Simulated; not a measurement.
H2O: geometry relaxation

The run: geometry relaxation of H2O. Method and program: RKS PBE0-D4/def2-TZVP.

Figures and captions count atoms from 1; the log counts them from 0 in places.

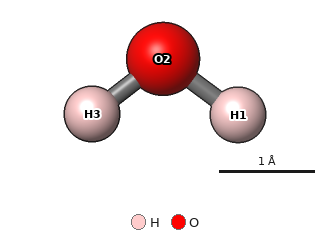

**Figure 1.** The starting structure (ball-and-stick view, seen on its broad side; atoms are numbered from 1 in the order of the input). Bond lengths as drawn: H–O 0.96 to 0.98 Å.

### Input file
```yaml
crystal:
  periodic: [false, false, false]
  atoms:
    - {symbol: H, position_ang: [-0.210779, -1.550160, 0.827477]}
    - {symbol: O, position_ang: [0.126907, -1.545820, 1.752498]}
    - {symbol: H, position_ang: [0.785035, -2.242073, 1.792033]}
basis:
  gaussian: {orbitals: def2-TZVP}
hamiltonian: {xc: pbe0, dispersion: d4}
relax: {f_tol: 0.005, max_steps: 200}
```

Launch command:
```bash
dft run in.yaml --threads 4 --pin off --events-out ev --progress --plain --max-ram 9574MiB
```

### Log
```
Functional definition: PBE0
  name "PBE0"
  cite "Adamo & Barone, J. Chem. Phys. 110, 6158 (1999) doi:10.1063/1.478522"
  cite "Perdew, Burke & Ernzerhof, Phys. Rev. Lett. 77, 3865 (1996) doi:10.1103/PhysRevLett.77.3865"
  parent pbe
  parameter a = 0.25
  parameter kappa = 0.804
  parameter beta = 0.06672455060314922
  exchange = (1 - a)*pbe_x(kappa = kappa, mu = beta*pi^2/3) + a*exact_x
  correlation = pbe_c(beta = beta)
239 factors; their error is unknown
mean field evaluation 1: about -2074.4217 eV, gradient 5.0e1 eV
mean field evaluation 2: about -2069.4296 eV, gradient 7.3e1 eV
mean field evaluation 4: about -2078.3129 eV, gradient 1.7e-1 eV
mean field evaluation 8: about -2078.3163 eV, gradient 2.5e-1 eV
mean field -2078.31634936 eV, -76.3767171056 hartree, gradient 4.5e-5 eV, S^2 0.000000; 0 other end points of the search recorded, 0 dependent functions left out
the calculation of the forces begins
reference -2078.31636363 eV, -76.3767176299 hartree; 5, 5 occupied and 38, 38 virtual orbitals, 239 factors
relax step   1: F+E_penalty+E_count = -2078.32063779 eV  Δ(F+E_penalty+E_count) = +0.000e0 eV  max|allowed force component| = 1.155e0 eV/Å  Δτ_max = 0.0000 Å  (23 SCF iters, accepted)
these checks for a lower state are left out or cut short: starts, cluster_reference, orbital_swaps, neighbouring_geometries, increment
239 factors; their error is unknown
mean field evaluation 16: about -2078.3259 eV, gradient 1.3e0 eV
mean field -2078.33222778 eV, -76.3773006269 hartree, gradient 1.2e-5 eV, S^2 0.000000; 0 other end points of the search recorded, 0 dependent functions left out
the calculation of the forces begins
reference -2078.33224185 eV, -76.3773011438 hartree; 5, 5 occupied and 38, 38 virtual orbitals, 239 factors
relax step   2: F+E_penalty+E_count = -2078.33649105 eV  Δ(F+E_penalty+E_count) = -1.585e-2 eV  max|allowed force component| = 2.730e-1 eV/Å  Δτ_max = 0.0143 Å  (27 SCF iters, accepted)
these checks for a lower state are left out or cut short: starts, cluster_reference, orbital_swaps, neighbouring_geometries, increment
239 factors; their error is unknown
mean field -2078.33307635 eV, -76.3773318112 hartree, gradient 1.2e-5 eV, S^2 0.000000; 0 other end points of the search recorded, 0 dependent functions left out
the calculation of the forces begins
reference -2078.33309036 eV, -76.3773323259 hartree; 5, 5 occupied and 38, 38 virtual orbitals, 239 factors
relax step   3: F+E_penalty+E_count = -2078.33733210 eV  Δ(F+E_penalty+E_count) = -8.411e-4 eV  max|allowed force component| = 5.652e-3 eV/Å  Δτ_max = 0.0040 Å  (28 SCF iters, accepted)
these checks for a lower state are left out or cut short: starts, cluster_reference, orbital_swaps, neighbouring_geometries, increment
239 factors; their error is unknown
mean field evaluation 32: about -2078.3296 eV, gradient 2.5e-1 eV
mean field -2078.33307667 eV, -76.3773318228 hartree, gradient 1.2e-5 eV, S^2 0.000000; 0 other end points of the search recorded, 0 dependent functions left out
the calculation of the forces begins
reference -2078.33309068 eV, -76.3773323376 hartree; 5, 5 occupied and 38, 38 virtual orbitals, 239 factors
relax step   4: F+E_penalty+E_count = -2078.33733247 eV  Δ(F+E_penalty+E_count) = -3.716e-7 eV  max|allowed force component| = 1.333e-3 eV/Å  Δτ_max = 0.0001 Å  (27 SCF iters, accepted)
```

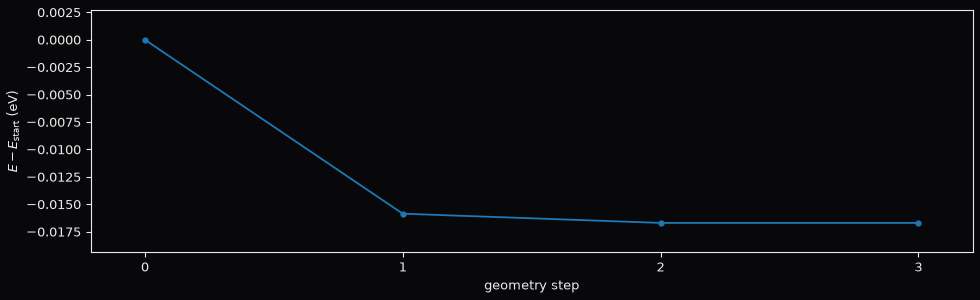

**Figure 2.** Progress of the relaxation, step by step (the first geometry is step 0 here and step 1 in the log).

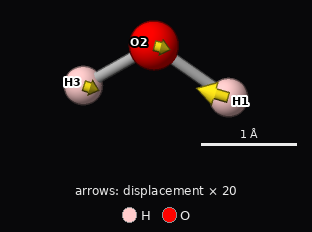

**Figure 3.** The starting structure with the displacements as yellow arrows, magnified 20 times (ball-and-stick view, seen at a tilt). The two geometries are laid on each other by the best rigid fit. The atom that moves furthest after the best rigid fit is H1 (0.018 Å). Largest moves by element: H 0.018 Å, O 0.009 Å. Among the contacts that change: H1–O2 0.985 → 0.960 Å. After 3 geometry steps the energy has fallen by 0.017 eV. Largest force component: 1.2 eV/Å at the start, 0.0013 eV/Å at the end. (Atoms are counted from 1 in the order of the input.)

```
239 factors; their error is unknown
mean field -2078.33307667 eV, -76.3773318228 hartree, gradient 1.2e-5 eV, S^2 0.000000; 1 other end points of the search recorded, 0 dependent functions left out
the calculation of the forces begins
reference -2078.33309068 eV, -76.3773323376 hartree; 5, 5 occupied and 38, 38 virtual orbitals, 239 factors
Total energy: -2078.33734648 eV, -76.3774887355 hartree
Atom 0 at    -0.200706    -1.555375     0.841699 Å, force     0.000779    -0.000310     0.001333 eV/Å
Atom 1 at     0.121652    -1.542950     1.745454 Å, force    -0.001211     0.000934    -0.000943 eV/Å
Atom 2 at     0.780217    -2.239729     1.784855 Å, force     0.000433    -0.000624    -0.000390 eV/Å
Dipole moment:     0.123975    -0.261510    -0.318713 e Å
```

### Trajectory as extended XYZ (Å, eV, eV/Å), 4 frames, from step=1 to step=4
```
3
Properties=species:S:1:pos:R:3:forces:R:3 step=1 energy=-2078.32064
H    -0.2108   -1.5502    0.8275    0.4835  -0.0616   1.1548
O     0.1269   -1.5458    1.7525   -0.4918   0.1052  -1.0682
H     0.7850   -2.2421    1.7920    0.0084  -0.0436  -0.0865
3
Properties=species:S:1:pos:R:3:forces:R:3 step=2 energy=-2078.33649
H    -0.2028   -1.5544    0.8386    0.1103  -0.0103   0.2730
O     0.1228   -1.5435    1.7471   -0.1139   0.0209  -0.2560
H     0.7812   -2.2402    1.7863    0.0036  -0.0107  -0.0170
3
Properties=species:S:1:pos:R:3:forces:R:3 step=3 energy=-2078.33733
H    -0.2006   -1.5554    0.8418   -0.0023   0.0002  -0.0057
O     0.1216   -1.5429    1.7454    0.0040  -0.0022   0.0054
H     0.7802   -2.2397    1.7848   -0.0017   0.0020   0.0003
3
Properties=species:S:1:pos:R:3:forces:R:3 step=4 energy=-2078.33733
H    -0.2007   -1.5554    0.8417    0.0008  -0.0003   0.0013
O     0.1217   -1.5430    1.7455   -0.0012   0.0009  -0.0009
H     0.7802   -2.2397    1.7849    0.0004  -0.0006  -0.0004
```

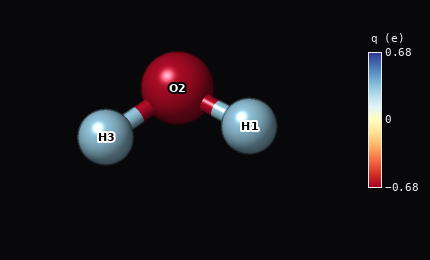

**Figure 4.** Mulliken charges, as the colour of each atom (ball-and-stick view, seen at an oblique angle; atoms are numbered from 1 in the order of the input; Mulliken charges depend strongly on the basis). By element: H +0.32 and O −0.65 e.

### Key numbers

```tsv
quantity	value
outcome	converged
total energy	−2078.3373 eV
mean-field energy	−2078.3331 eV
dispersion energy	−0.0043 eV
SCF solution under orbital rotations	stable
largest force (length of the vector) at the end	0.002 eV/Å
dipole moment	2.07 D
hardware	4 threads of Oxide Virtual Turin-like, 27 GiB of memory available, shared host
wall time	1.2 s (CPU time 2.7 s)
peak memory	0.49 GiB
```
